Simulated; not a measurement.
# Single-point calculation, with input and output: Na$_{2}$S

The run: single-point calculation of Na$_{2}$S (3 atoms in the cell). Method and program: DFT, PBEsol, dispersion d3bjatm, paw_fr, spin-orbit coupling.

The structure derives from an entry of the Crystallography Open Database.

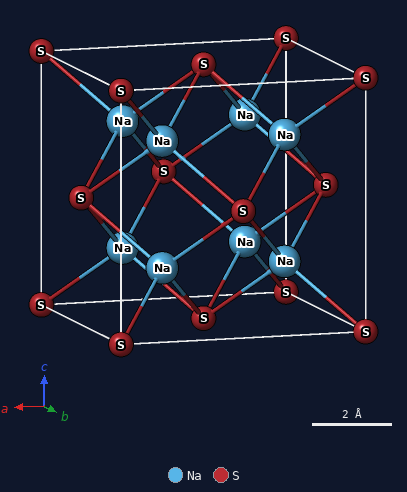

Fig. 1: The structure (ball-and-stick view of the cell 4 times as large as that of the calculation, set on its symmetry axes, seen at an oblique angle). An atom can appear more than once, as a periodic image. Near neighbours in the periodic cell (some may lie outside the picture): Na has 4 S at 2.83 Å; S has 8 Na at 2.83 Å.

Summary

```tsv
quantity	value
outcome	converged
space group (tolerance 0.01 Å)	Fm-3m (225)
electrons treated	24
free energy	−3840.5356 eV
Fermi energy	3.206 eV
net moment of the cell	0.00 μB
integrated absolute moment	0.00 μB
pressure	−1.78 GPa
largest force (length of the vector)	under 0.001 eV/Å
hardware	4 threads of Intel Xeon (Granite Rapids), 32 GiB of memory available, shared host
wall time	1.9 s (CPU time 6.7 s)
peak memory	0.58 GiB
```

Settings chosen away from the usual ones: hamiltonian.dispersion = "d3bjatm", hamiltonian.pseudopotentials = {"kind": "paw_fr"}, magnetization = {"noncollinear": true, "spin_orbit": true}.

The input
```yaml
crystal:
  lattice:
    - [0.0, 3.2629996103, 3.2629996103]
    - [3.2629996103, 0.0, 3.2629996103]
    - [3.2629996103, 3.2629996103, 0.0]
  atoms:
    - { symbol: Na, position: [0.25, 0.25, 0.25] }
    - { symbol: Na, position: [0.75, 0.75, 0.75] }
    - { symbol: S, position: [0.0, 0.0, 0.0] }
basis:
  ecutwfc: 420
  ecutrho_ratio: 4
kpoints:
  mp_grid: { grid: [10, 10, 10] }
hamiltonian:
  xc: pbesol
  dispersion: d3bjatm
  pseudopotentials: { kind: paw_fr }
scf:
  occupations: { method: gaussian, width: 0.05 }
output:
  forces: true
  stress: true
magnetization:
  noncollinear: true
  spin_orbit: true
```

Command:
```bash
dft run input.yaml --threads 4 --pin off --max-ram 9216MiB --backend cpu --events-out ev --progress --plain --runs-dir out
```

Output
```
Engine: dft, x86_64-unknown-linux-gnu
Pseudopotentials: kind: paw_fr
Pseudopotential: Na, paw_fr, valence charge 9, recommended cutoff 420 eV (normal), Na.paw#standard-fr
Pseudopotential: S, paw_fr, valence charge 6, recommended cutoff 420 eV (normal), S.paw#standard-fr
Functional definition: PBEsol
  exchange = pbesol_x
  correlation = pbesol_c
non-collinear run that drives no moment, with spin-orbit: no starting moment large enough to seed its density (crystal.atoms[].spin), no starting occupations that ask for one, no magnetisation constraint and no magnetic field, so the semilocal B_xc is pinned to zero
Crystal: 3 atoms, lattice volume = 69.483 Å³
Basis set: ecut = 420 eV, 1363 PW (Γ), exchange–correlation on 64×64×64 points (8 copies of the dense FFT grid, shifted against one another)
Bands: 32, of which v1, the nominal top of the filled ones, is band 24 counted from 1 (23 counted from 0)
Symmetry: 48 space group operations + 48 with time reversal
Magnetic group: BNS 225.117 (UNI 1619), of the structure as read, at distance tolerance 4.1e-5 Å
k-points: 47 of 1000
Projection manifold: j_resolved (fully-relativistic pseudo-atomic orbitals)
Non-local potential: Na, projectors of the file, l = 0: 3, l = 1: 4, l = 2: 2
Non-local potential: S, projectors of the file, l = 0: 2, l = 1: 4, l = 2: 4
PAW form: soft (Blöchl's): semilocal exchange-correlation on the pseudo side does not see the compensation charge
PAW frozen core: Na, regenerated for the run's functional, and the local potential with it (the file was generated under x = pbe(κ = 0.804, μ = 0.2195149727645171), c = pbe(β = 0.06672455060314922))
PAW frozen core: S, regenerated for the run's functional, and the local potential with it (the file was generated under x = pbe(κ = 0.804, μ = 0.2195149727645171), c = pbe(β = 0.06672455060314922))
PAW one-centre angular grid: Na, 110 points (default); XC on 96 Gauss nodes
PAW one-centre angular grid: S, 110 points (default); XC on 64 Gauss nodes
Initial density: superposition of atomic densities (chi_scale 0.1, normalization cell, long waves kept (reshape's long-wave potential 0.00 eV rms))
Initial wavefunctions: pseudopotential atomic-orbital guess
Functional: x = pbesol(κ = 0.804, μ = 0.12345679012345678), c = pbesol(β = 0.046)
SCF iter   1: F=—  HF=-3840.767014 eV  |F-HF|=—  |Δ(HF+E_count)|=         —  Δρ=3.53e-2  dr2=6.60e-1  dr2_m=0.00e0 (ungated)  ethr=3.10e-3  |M|=0.00e0 ∫|m|=0.00e0 μB  |m|>n=0.0e0 m-floor=0.0e0 τ_xc=0.0e0  β_m=0.30  ⟨swp⟩=9.3  Hψ=4099  notcnv=0  defer=4
preconditioner: auto → none  [insulator: Δε(μ)=2.200 eV  Ē_g=9.377 eV  σ=0.050 eV  W_gap=1.00  n_scr=14 (ndim 8)  ℏωp=12.6 eV  f_vac=0.000  D(μ)=0.00/eV (n_scr^D=0)  ε∞_Penn≈2.8]
SCF iter   2: F=—  HF=-3840.582419 eV  |F-HF|=—  |Δ(HF+E_count)|=   1.85e-1  Δρ=1.91e-2  dr2=2.27e-1  dr2_m=0.00e0 (ungated)  ethr=2.75e-3  |M|=0.00e0 ∫|m|=0.00e0 μB  |m|>n=0.0e0 m-floor=0.0e0 τ_xc=0.0e0  β_m=0.49  ⟨swp⟩=2.8  Hψ=1267  notcnv=0  defer=156
SCF iter   3: F=—  HF=-3840.533269 eV  |F-HF|=—  |Δ(HF+E_count)|=   4.91e-2  Δρ=3.24e-3  dr2=7.87e-3  dr2_m=0.00e0 (ungated)  ethr=9.46e-4  |M|=0.00e0 ∫|m|=0.00e0 μB  |m|>n=0.0e0 m-floor=0.0e0 τ_xc=0.0e0  β_m=0.64  ⟨swp⟩=2.0  Hψ=1253  notcnv=0  defer=156
SCF iter   4: F=—  HF=-3840.535652 eV  |F-HF|=—  |Δ(HF+E_count)|=   2.38e-3  Δρ=4.80e-4  dr2=3.04e-4  dr2_m=0.00e0 (ungated)  ethr=3.28e-5  |M|=0.00e0 ∫|m|=0.00e0 μB  |m|>n=0.0e0 m-floor=0.0e0 τ_xc=0.0e0  β_m=0.56  ⟨swp⟩=2.0  Hψ=934  notcnv=0  defer=156
SCF iter   5: F=—  HF=-3840.535612 eV  |F-HF|=—  |Δ(HF+E_count)|=   3.93e-5  Δρ=1.59e-4  dr2=1.20e-5  dr2_m=0.00e0 (ungated)  ethr=1.27e-6  |M|=0.00e0 ∫|m|=0.00e0 μB  |m|>n=0.0e0 m-floor=0.0e0 τ_xc=0.0e0  β_m=0.70  ⟨swp⟩=2.0  Hψ=862  notcnv=0  defer=156
SCF iter   6: F=—  HF=-3840.535616 eV  |F-HF|=—  |Δ(HF+E_count)|=   3.80e-6  Δρ=3.74e-5  dr2=9.66e-7  dr2_m=0.00e0 (ungated)  ethr=5.01e-8  |M|=0.00e0 ∫|m|=0.00e0 μB  |m|>n=0.0e0 m-floor=0.0e0 τ_xc=0.0e0  β_m=0.85  ⟨swp⟩=2.3  Hψ=1006  notcnv=0  defer=156
SCF iter   7: F=-3840.535617 eV  HF=-3840.535617 eV  |F-HF|=1.33e-8  |Δ(HF+E_count)|=   1.23e-6  Δρ=3.95e-6  dr2=7.84e-9  dr2_m=0.00e0 (ungated)  ethr=4.17e-10  |M|=0.00e0 ∫|m|=0.00e0 μB  |m|>n=0.0e0 m-floor=0.0e0 τ_xc=0.0e0  ⟨swp⟩=4.0  Hψ=2255  notcnv=0
SCF 1 converged in 7 iterations: F = -3840.535617 eV  dr2 = 7.84e-9
  greatest PAW one-centre occupation: 0.999 electrons in one spin orbital (limit 2), on the Na atom at site 1 (counted from 0), in its partial waves of l = 0
SCF converged after 7 iterations
Magnetization: |M| = 0.0000 μB,  M = (+0.0000, +0.0000, +0.0000) μB
Absolute magnetization: 0.0000 μB (∫|m|)
  site 0: m = (+0.0000, +0.0000, +0.0000) μB, |m| = 0.0000 μB  (R = 1.17 Å)
  site 1: m = (+0.0000, +0.0000, +0.0000) μB, |m| = 0.0000 μB  (R = 1.17 Å)
  site 2: m = (+0.0000, +0.0000, +0.0000) μB, |m| = 0.0000 μB  (R = 1.17 Å)
Free energy (F): -3840.535617 eV
Harris-Foulkes:  -3840.535617 eV  (|F-HF|=1.33e-8)
Internal energy: -3840.535617 eV  (E = F + TS)
E sigma→0 (E₀):  -3840.535617 eV
Fermi energy:    3.205549 eV
--- Per-component energies (eV) ---
  E_band       = -440.138905
  E_kinetic    = 349.217324
  E_local      = -2815.722684  (includes V_loc(G=0)·N_el)
  E_nonlocal   = 260.370477
  E_hartree    = 1018.269647
  E_xc         = -173.812296
  E_vxc        = -187.881278  (∫ρ·V_xc dr)
  E_paw        = -1090.984721  (= ΣΔE_a)
  E_vpaw       = -82.663530  (= ΣTr[D̂ρ^β])
  E_aug_tail   = -0.000035  (compensation charges beyond the density's cutoff)
  E_ewald      = -1387.403125
  E_disp       = -0.641742  (pairwise vdW)
  E_core_change = 0.171537  (= ΣΔE_core)
  E_smearing   = -0.000000  (= −TS)
  E_closure    = -0.000000  (closes the sum)
  Σ components = -3840.535617   (vs F -3840.535617, Δ=0.00e0)
--- Forces (eV/Å), atoms counted from 1 ---
  atom   1  Na     0.00000000     0.00000000    -0.00000000
  atom   2  Na     0.00000000     0.00000000    -0.00000000
  atom   3  S     -0.00000000     0.00000000     0.00000000
  max |Σ_I F_I| component: 1.85e-17 eV/Å
--- Stress (GPa, compression-positive) ---
       -1.779987      -0.000000      -0.000000
        0.000000      -1.779987       0.000000
       -0.000000      -0.000000      -1.779987
  P = ⅓ Tr σ = -1.7800 GPa (-17.800 kbar)
```
